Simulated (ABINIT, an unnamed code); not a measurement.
# Excitons of CaH2O2 (C2): kernels and approximations, part 2 of 3

Aim: the absorption spectrum of CaH2O2 (C2) with electron-hole interaction, and what each part of the kernel does.

ABINIT 10.8.3 and the unnamed code; LDA and many-body steps on it, plane waves. Known limits of the many-body steps: not at the basis limit; coarse k mesh; bindings not settled in the k mesh.

So far. Step 5 (Excitons): The lowest state lies at 5.320 eV, 1.326 eV under the direct gap. Step 6 (Triplet (no exchange term)): The lowest triplet lies at 5.301 eV; without spin-orbit coupling triplets are dark, so no spectrum is read.

### Step 7. Beyond Tamm-Dancoff

Level of this step: Bethe-Salpeter equation on LDA with a scissors shift, plane waves, norm-conserving pseudopotentials (ABINIT).

run.abi

```
acell 3*1.0 Angstrom
rprim 
  3.158491000000 -1.795717000000 0.000000000000
  3.158491000000 1.795717000000 -0.000000000000
  -0.632559000000 -0.000000000000 4.971124000000
ntypat 3
znucl 20 1 8
natom 5
typat 1 2 2 3 3
xred 
  0.945035000000 0.054965000000 0.000000000000
  0.146910000000 0.430865000000 0.583473000000
  0.569135000000 0.853090000000 0.416527000000
  0.254064000000 0.361237000000 0.769702000000
  0.638763000000 0.745936000000 0.230298000000
pp_dirpath "pseudos"
pseudos "Ca.upf, H.upf, O.upf"
ecut 36
ngkpt 4 4 2
nshiftk 1
shiftk 0 0 0
kptopt 1
chksymbreak 0
istwfk *1
occopt 1
irdwfk 1
optdriver 99
bs_calctype 1
mbpt_sciss 2.659 eV
bs_loband 9
nband 14
bs_exchange_term 1
bs_coulomb_term 11
bs_coupling 1
bs_algorithm 1
bs_freq_mesh 0 11 0.1 eV
zcut 0.15 eV
ecuteps 3.6
ecutwfn 18
inclvkb 2
irdscr 1
indata_prefix "in"
outdata_prefix "out"
tmpdata_prefix "tmp"
```

Started as:

```sh
OMP_NUM_THREADS=1 mpirun -n 4 abinit run.abi > log
```

Numbers of over 12 decimals in the logs are rounded to 6 here.

Log:

```text
.Version 10.8.3 of ABINIT. v10.8.2 released Aug 2026.

 Symmetries : space group C2 (#  5); Bravais mC (1-face-center monocl.)
[... echo of the input left out ...]
== DATASET  1 ==================================================================
-   mpi_nproc: 4, omp_nthreads: 1 (-1 if OMP is not activated)

--- !DatasetInfo
iteration_state: {dtset: 1, }
dimensions: {natom: 5, nkpt: 14, mband: 14, nsppol: 1, nspinor: 1, nspden: 1, mpw: 1412, }
cutoff_energies: {ecut:  18.0, pawecutdg:  -1.0, }
electrons: {nelect:   2.40000000E+01, charge:   0.00000000E+00, occopt:   1.00000000E+00, tsmear:   1.00000000E-02, }

 Exciton: Calculation of dielectric properties by solving the Bethe-Salpeter equation
 in frequency domain and reciprocal space on a transitions basis set.
 Based on a program developed by L. Reining, V. Olevano, F. Sottile,
 S. Albrecht, and G. Onida. Incorporated in ABINIT by M. Giantomassi.

.Using double precision arithmetic ; gwpc =  8

[... cell and pseudopotentials left out ...]
--------------------------------------------------------------------------------

 ==== K-mesh for the wavefunctions ====
 Number of points in the irreducible wedge :    14
[... list of points left out ...]
 Together with  2 symmetry operations and time-reversal symmetry
 yields    32 points in the full Brillouin Zone.

 ==== Q-mesh for the screening function ====
 Number of points in the irreducible wedge :    14
[... list of points left out ...]
 Together with  2 symmetry operations and time-reversal symmetry
 yields    32 points in the full Brillouin Zone.

 vcoul_init : cutoff-mode = AUXILIARY_FUNCTION
 q-points for optical limit:   1
     1)      0.000010    0.000020    0.000030
 setmesh: FFT mesh size selected  =    20x   20x   25
[...]
q = (  0.000000  0.937155  0.000000) [r.l.u.]
 q = (  0.000000  0.000000  1.495112) [r.l.u.]
 q = (  0.949945  0.949945 -0.190248) [r.l.u.]
 q = ( -0.540079  0.540079  0.000000) [r.l.u.]
 q = (  0.000000  0.000000  1.495112) [r.l.u.]
 Number of electrons calculated from density =   23.9800; Expected =   24.0000
 average of density, n =  0.063016
 r_s =    1.5589
 omega_plasma =   24.2148 [eV]

. Writing resonant excitonic Hamiltonian on file out_BSR; file size=   0.00 [Gb].
. Writing coupling excitonic Hamiltonian on file out_BSC; file size=   0.00 [Gb].
. Direct diagonalization of the full excitonic Hamiltonian, Matrix size= 512
. Using LAPACK sequential version to solve FHv = ev with H positive definite.
 First excitonic eigenvalue:    5.34 [eV].
 Last  excitonic eigenvalue:   10.58 [eV].

 GW  direct gap       6.65  0.00 [eV]
 EXC direct gap       5.34  0.00 [eV]
 EXC binding energy   1.31  0.00 [eV]

 Excitonic eigenvalues up to the GW energy gap [eV]
257 (  5.34  0.00)
258 (  5.35  0.00)
259 (  6.11  0.00)
260 (  6.14  0.00)

 Macroscopic dielectric function:
 omega [eV] <KS_RPA_nlf>  <GW_RPA_nlf>  <BSE>
   0.0000   1.5899   0.0000   1.4147   0.0000   1.5236  -0.0000
   0.1000   1.5901   0.0005   1.4148   0.0002   1.5237   0.0003
   0.2000   1.5906   0.0010   1.4150   0.0003   1.5240   0.0007
[...]
0.8000   1.6006   0.0041   1.4181   0.0013   1.5308   0.0028
   0.9000   1.6035   0.0047   1.4190   0.0014   1.5328   0.0031

 Writing KS-RPA macroscopic dielectric function without local fields to file: out_RPA_NLF_MDF
 Writing GW-RPA macroscopic dielectric function without local fields to file: out_GW_NLF_MDF
 Writing EXC Macroscopic dielectric function to file: out_EXC_MDF

== END DATASET(S) ==============================================================
================================================================================

 -outvars: echo values of variables after computation  --------
           etotal      0.0000000000E+00
            nband          14
             nkpt          14
          spgroup           5
 [... the other variables as echoed above ...]

 Calculation completed.
```

This step gave:

| Quantity | Value |
| --- | --- |
| direct gap of the transition levels | 6.646 eV |
| transitions in the window | 256 |
| lowest state | 5.34 eV |
| binding of the lowest state below the direct gap | 1.306 eV |
| Coulomb term of one mesh cell | 1.295 eV |

The binding is 1.0 times the screened Coulomb term of one mesh cell (1.30 eV), so it is not shown settled.

The lowest state lies at 5.340 eV, 1.306 eV under the direct gap.

The ε₂ has structure finer than the step of the table below, so its rows give means over 0.5 eV, whole bins alone (the curve runs from 0 to 10.9 eV). Peaks (eV: height): BSE 5.30: 2.12, 6.80: 2.61, 7.90: 1.79; no electron-hole interaction 6.70: 1.02, 8.30: 1.65, 9.30: 2.37, 10.50: 1.84; Kohn-Sham, no shift 4.00: 1.10, 5.60: 1.77, 6.60: 2.35, 7.80: 1.87.

Mean over the three Cartesian directions of q; broadening 0.15 eV; transition window only. Limits: finite bands, cutoff and mesh; coarse k mesh; exciton not shown settled in the k mesh. ε₂ against photon energy; means over each step:

```csv
photon energy (eV),BSE,no electron-hole interaction,"Kohn-Sham, no shift"
0.5,0.00168,7.6e-4,0.00247
1.0,0.00350,0.00157,0.00523
1.5,0.00559,0.00245,0.00868
2.0,0.00822,0.00345,0.0136
2.5,0.0118,0.00463,0.0220
3.0,0.0171,0.00608,0.0416
3.5,0.0261,0.00797,0.142
4.0,0.0444,0.0106,0.684
4.5,0.0995,0.0144,0.204
5.0,0.586,0.0210,0.260
5.5,1.24,0.0349,1.10
6.0,0.412,0.0856,0.909
6.5,1.09,0.582,1.89
7.0,1.31,0.327,1.86
7.5,1.03,0.219,1.61
8.0,1.72,0.755,1.59
8.5,1.27,1.01,0.885
9.0,1.07,1.51,0.196
9.5,0.791,2.04,0.0696
10.0,0.512,1.61,0.0395
10.5,0.168,1.70,0.0262
```

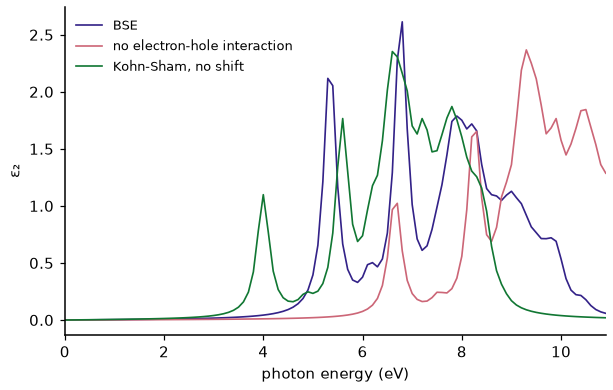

ε₂ against photon energy.

### Step 8. Dielectric constant by perturbation theory

This step: unnamed code; DFT, LDA, linear response to an electric field, plane waves, PAW.

The response to a uniform field gives ε∞, a yardstick for the screening that GW builds on its mesh.

input.yaml

```yaml
crystal:
  lattice:
    - [3.158491, -1.795717, 0.0]
    - [3.158491, 1.795717, 0.0]
    - [-0.632559, 0.0, 4.971124]
  atoms:
    - { symbol: Ca, position: [0.945035, 0.054965, 0.0] }
    - { symbol: H, position: [0.14691, 0.430865, 0.583473] }
    - { symbol: H, position: [0.569135, 0.85309, 0.416527] }
    - { symbol: O, position: [0.254064, 0.361237, 0.769702] }
    - { symbol: O, position: [0.638763, 0.745936, 0.230298] }
kpoints:
  mp_grid: { grid: [8, 8, 4] }
hamiltonian:
  xc: lda
scf:
  occupations: { method: fixed }
dielectric: {}
```

Started as:

```sh
dft run input.yaml --threads 4 --pin off --max-ram 7372MiB --backend cpu --events-out ev --progress --plain --runs-dir out
```

Log:

```text
Engine: dft, x86_64-unknown-linux-gnu
Pseudopotentials: kind: paw
Pseudopotential: Ca, paw, valence charge 10, recommended cutoff 420 eV (normal), Ca.paw
Pseudopotential: H, paw, valence charge 1, recommended cutoff 420 eV (normal), H.paw
Pseudopotential: O, paw, valence charge 6, recommended cutoff 420 eV (normal), O.paw
Functional definition: SPW92
  exchange = slater_x
  correlation = pw_c
[...]
0.30887   -0.01867    0.03489
        -0.01660    0.44420   -0.07059
[...]
site 2:
[...]
site 3:
[...]
-0.04360   -0.07889   -1.42693
    site 4:
        -1.51734    0.01254   -0.05069
         0.01841   -1.64555    0.01682
        -0.04360    0.07889   -1.42693
  Z* charge neutrality: 1.011e-5 e pre-enforcement
  k-mesh period / interband length: 20.0 Å / 0.99 Å = 20.34 at k = (0.0000, 0.0000, 0.0000), direct gap 3.982 eV — 14 or more, which is no proof of convergence
[key lines of the parts left out:]
SCF converged after 10 iterations
Free energy (F): -2918.917845 eV
Fermi energy:    2.229721 eV
```

The job ended after 11 s (4 threads; peak memory 0.77 GiB).

The field response gives a mean ε∞ of 2.72, which the model screening below takes as its input.

### Step 9. Model screening

This step: ABINIT 10.8.3; Bethe-Salpeter equation on LDA with a scissors shift, plane waves, norm-conserving pseudopotentials.

Edit run.abi of step 7 so:

```diff
@@ -29,9 +29,9 @@
 mbpt_sciss 2.659 eV
-bs_loband 9
-nband 14
+bs_loband 7
+nband 17
 bs_exchange_term 1
-bs_coulomb_term 11
-bs_coupling 1
-bs_algorithm 1
-bs_freq_mesh 0 11 0.1 eV
+bs_coulomb_term 21
+bs_coupling 0
+bs_algorithm 2
+bs_freq_mesh 0 13 0.1 eV
 zcut 0.15 eV
@@ -40,3 +40,6 @@
 inclvkb 2
-irdscr 1
+mdf_epsinf 2.72
+irdden 1
+bs_haydock_niter 300
+bs_haydock_tol -0.02 0
 indata_prefix "in"
```

Started as:

```sh
OMP_NUM_THREADS=1 mpirun -n 4 abinit run.abi > log
```

Log:

```text
.Version 10.8.3 of ABINIT. v10.8.2 released Aug 2026.

 Symmetries : space group C2 (#  5); Bravais mC (1-face-center monocl.)
[... echo of the input left out ...]
== DATASET  1 ==================================================================
-   mpi_nproc: 4, omp_nthreads: 1 (-1 if OMP is not activated)

--- !DatasetInfo
iteration_state: {dtset: 1, }
dimensions: {natom: 5, nkpt: 14, mband: 17, nsppol: 1, nspinor: 1, nspden: 1, mpw: 1412, }
cutoff_energies: {ecut:  18.0, pawecutdg:  -1.0, }
[...]
0.1000   2.0838   0.0007   1.8020   0.0002   2.0071   0.0005
   0.2000   2.0844   0.0013   1.8022   0.0005   2.0076   0.0010
[...]
0.8000   2.0977   0.0054   1.8069   0.0019   2.0177   0.0041
   0.9000   2.1016   0.0062   1.8083   0.0021   2.0206   0.0047

== END DATASET(S) ==============================================================
================================================================================

 -outvars: echo values of variables after computation  --------
           etotal      0.0000000000E+00
            nband          17
             nkpt          14
          spgroup           5
 [... the other variables as echoed above ...]

 Calculation completed.
```

Numbers from this step:

```
direct gap of the transition levels : 6.646 eV
transitions in the window           : 960
Coulomb term of one mesh cell       : 1.237 eV
```

### Step 10. Empty states on the mesh, 6×6×4 mesh, 29 bands

This step: DFT, LDA, plane waves, norm-conserving pseudopotentials.

Edit run.abi of step 9 so:

```diff
@@ -18,28 +18,15 @@
 ecut 36
-ngkpt 4 4 2
+ngkpt 6 6 4
 nshiftk 1
-shiftk 0 0 0
-kptopt 1
+shiftk 0.11 0.21 0.31
+kptopt 3
 chksymbreak 0
+iscf -2
+irdden 1
 istwfk *1
-occopt 1
-irdwfk 1
-optdriver 99
-bs_calctype 1
-mbpt_sciss 2.659 eV
-bs_loband 7
-nband 17
-bs_exchange_term 1
-bs_coulomb_term 21
-bs_coupling 0
-bs_algorithm 2
-bs_freq_mesh 0 13 0.1 eV
-zcut 0.15 eV
-ecuteps 3.6
-ecutwfn 18
-inclvkb 2
-mdf_epsinf 2.72
-irdden 1
-bs_haydock_niter 300
-bs_haydock_tol -0.02 0
+nband 29
+nbdbuf 4
+tolwfr 1e-09
+nstep 60
+prtvol 0
 indata_prefix "in"
```

Log:

```text
.Version 10.8.3 of ABINIT. v10.8.2 released Aug 2026.

 Symmetries : space group C2 (#  5); Bravais mC (1-face-center monocl.)
[... echo of the input left out ...]
== DATASET  1 ==================================================================
-   mpi_nproc: 4, omp_nthreads: 1 (-1 if OMP is not activated)

--- !DatasetInfo
iteration_state: {dtset: 1, }
dimensions: {natom: 5, nkpt: 144, mband: 29, nsppol: 1, nspinor: 1, nspden: 1, mpw: 3947, }
cutoff_energies: {ecut:  36.0, pawecutdg:  -1.0, }
[...]
-0.02017   -0.01808    0.01233    0.01324    0.16429    0.29112    0.29496    0.30320
   0.33239    0.36498    0.37199    0.46311    0.54862    0.58101    0.58403    0.63040
   0.66831    0.69776    0.73976    0.77927    0.81132
 prteigrs : prtvol=0 or 1, do not print more k-points.

== END DATASET(S) ==============================================================
================================================================================

 -outvars: echo values of variables after computation  --------
            nband          29
             nkpt         144
          spgroup           5
 [... the other variables as echoed above ...]

 Calculation completed.
```

This step gave:

```yaml
gap: 4.057 eV
k_of_the_valence_top: 0.0183, 0.035, -0.4225
k_of_the_conduction_bottom: 0.0183, 0.035, 0.0775
least_direct_gap: 4.110 eV
k_points_computed: 144
lowest_point_of_the_top_converged_band_above_the_valence_top: 17.09 eV
```

On this mesh the gap is 4.057 eV.

### Step 11. Denser, shifted k mesh (6×6×4)

This step: Bethe-Salpeter equation on LDA with a scissors shift, plane waves, norm-conserving pseudopotentials.

Edit run.abi of step 10 so:

```diff
@@ -23,10 +23,23 @@
 chksymbreak 0
-iscf -2
+istwfk *1
+occopt 1
+irdwfk 1
+optdriver 99
+bs_calctype 1
+mbpt_sciss 2.659 eV
+bs_loband 7
+nband 17
+bs_exchange_term 1
+bs_coulomb_term 21
+bs_coupling 0
+bs_algorithm 2
+bs_freq_mesh 0 13 0.1 eV
+zcut 0.15 eV
+ecuteps 3
+ecutwfn 18
+inclvkb 2
+mdf_epsinf 2.72
 irdden 1
-istwfk *1
-nband 29
-nbdbuf 4
-tolwfr 1e-09
-nstep 60
-prtvol 0
+bs_haydock_niter 300
+bs_haydock_tol -0.02 0
 indata_prefix "in"
```

Log:

```text
.Version 10.8.3 of ABINIT. v10.8.2 released Aug 2026.

 Symmetries : space group C2 (#  5); Bravais mC (1-face-center monocl.)
[... echo of the input left out ...]
== DATASET  1 ==================================================================
-   mpi_nproc: 4, omp_nthreads: 1 (-1 if OMP is not activated)

--- !DatasetInfo
iteration_state: {dtset: 1, }
dimensions: {natom: 5, nkpt: 144, mband: 17, nsppol: 1, nspinor: 1, nspden: 1, mpw: 1412, }
cutoff_energies: {ecut:  18.0, pawecutdg:  -1.0, }
[...]
0.1000   2.0784   0.0006   1.8018   0.0002   2.0395   0.0005
   0.2000   2.0790   0.0012   1.8020   0.0005   2.0401   0.0011
[...]
0.8000   2.0914   0.0050   1.8066   0.0018   2.0507   0.0043
   0.9000   2.0949   0.0057   1.8079   0.0021   2.0538   0.0049

== END DATASET(S) ==============================================================
================================================================================

 -outvars: echo values of variables after computation  --------
           etotal      0.0000000000E+00
            nband          17
             nkpt         144
          spgroup           5
 [... the other variables as echoed above ...]

 Calculation completed.
```

This step gave:

```
direct gap of the transition levels : 6.769 eV
transitions in the window           : 4320
Coulomb term of one mesh cell       : 0.7492 eV
```

The ε₂ has structure finer than the step of the table below, so its rows give means over 0.5 eV, whole bins alone (the curve runs from 0 to 13 eV). Peaks (eV: height): BSE 5.80: 3.76, 6.40: 1.90, 7.90: 3.36, 11.50: 1.95; no electron-hole interaction 10.40: 2.78, 12.40: 2.22; Kohn-Sham, no shift 7.70: 2.78, 9.80: 2.21.

Mean over the three Cartesian directions of q; broadening 0.15 eV; transition window only. Limits: finite bands, cutoff and mesh; exciton not shown settled in the k mesh. Table of ε₂ by photon energy; means over each step:

```csv
photon energy (eV),BSE,no electron-hole interaction,"Kohn-Sham, no shift"
0.5,0.00263,0.00113,0.00307
1.0,0.00544,0.00229,0.00636
1.5,0.00861,0.00353,0.0102
2.0,0.0124,0.00492,0.0152
2.5,0.0174,0.00647,0.0222
3.0,0.0242,0.00833,0.0341
3.5,0.0345,0.0106,0.0641
4.0,0.0521,0.0135,0.255
4.5,0.0887,0.0174,0.419
5.0,0.203,0.0231,0.781
5.5,1.29,0.0325,0.839
6.0,2.17,0.0528,1.21
6.5,1.60,0.164,1.67
7.0,1.11,0.394,2.08
7.5,2.00,0.651,2.61
8.0,2.84,0.834,2.59
8.5,2.08,1.05,1.95
9.0,2.09,1.54,1.55
9.5,1.55,1.92,1.92
10.0,1.42,2.48,2.09
10.5,1.27,2.70,1.57
11.0,1.59,2.15,1.29
11.5,1.83,1.61,1.20
12.0,1.21,1.72,0.790
12.5,0.722,2.15,0.509
```

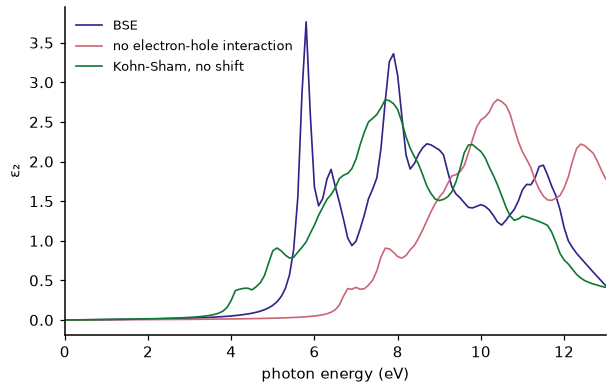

ε₂ against photon energy.

### Step 12. Empty states on the mesh, 6×6×4 mesh, 29 bands

This step: DFT, LDA, plane waves, norm-conserving pseudopotentials.

Edit run.abi of step 11 so:

```diff
@@ -23,23 +23,10 @@
 chksymbreak 0
+iscf -2
+irdden 1
 istwfk *1
-occopt 1
-irdwfk 1
-optdriver 99
-bs_calctype 1
-mbpt_sciss 2.659 eV
-bs_loband 7
-nband 17
-bs_exchange_term 1
-bs_coulomb_term 21
-bs_coupling 0
-bs_algorithm 2
-bs_freq_mesh 0 13 0.1 eV
-zcut 0.15 eV
-ecuteps 3
-ecutwfn 18
-inclvkb 2
-mdf_epsinf 2.72
-irdden 1
-bs_haydock_niter 300
-bs_haydock_tol -0.02 0
+nband 29
+nbdbuf 4
+tolwfr 1e-09
+nstep 60
+prtvol 0
 indata_prefix "in"
```

Log:

```text
.Version 10.8.3 of ABINIT. v10.8.2 released Aug 2026.

 Symmetries : space group C2 (#  5); Bravais mC (1-face-center monocl.)
[... echo of the input left out ...]
== DATASET  1 ==================================================================
-   mpi_nproc: 4, omp_nthreads: 1 (-1 if OMP is not activated)

--- !DatasetInfo
iteration_state: {dtset: 1, }
dimensions: {natom: 5, nkpt: 144, mband: 29, nsppol: 1, nspinor: 1, nspden: 1, mpw: 3947, }
cutoff_energies: {ecut:  36.0, pawecutdg:  -1.0, }
[...]
-0.02017   -0.01808    0.01233    0.01324    0.16429    0.29112    0.29496    0.30320
   0.33239    0.36498    0.37199    0.46311    0.54862    0.58101    0.58403    0.63040
   0.66831    0.69776    0.73976    0.77927    0.81132
 prteigrs : prtvol=0 or 1, do not print more k-points.

== END DATASET(S) ==============================================================
================================================================================

 -outvars: echo values of variables after computation  --------
            nband          29
             nkpt         144
          spgroup           5
 [... the other variables as echoed above ...]

 Calculation completed.
```

Numbers from this step:

```yaml
gap: 4.057 eV
k_of_the_valence_top: 0.0183, 0.035, -0.4225
k_of_the_conduction_bottom: 0.0183, 0.035, 0.0775
least_direct_gap: 4.110 eV
k_points_computed: 144
lowest_point_of_the_top_converged_band_above_the_valence_top: 17.09 eV
```

On this mesh the gap is 4.057 eV.

(Continued in part 3 of 3.)

[Paths, hosts, dates, memory and timing lines, banners, echoed tables and standing remarks are left out of the program output.]

[Logs are printed without paths, hosts, clocks, repeated set-up lines and the standing remarks that a program may print on its own settings, such as how far it seeks lower states.]

[Runs of the session that timed out or met a known fault of the program may be left out.]

[Hosts, paths, dates, database ids (printed as entryN), source tags and the programs' standing remarks are cut or masked in the printed files.]

[G0W0 gaps are taken among the corrected bands and points alone; a level outside them can change the order at an edge.]

[Where the unnamed code stands beside ABINIT at settings called matched, ABINIT's density can come from a denser mesh and the files from another edition; pairs whose starting gaps differed by over 0.03 eV were left out, so agreement reads better than it is.]
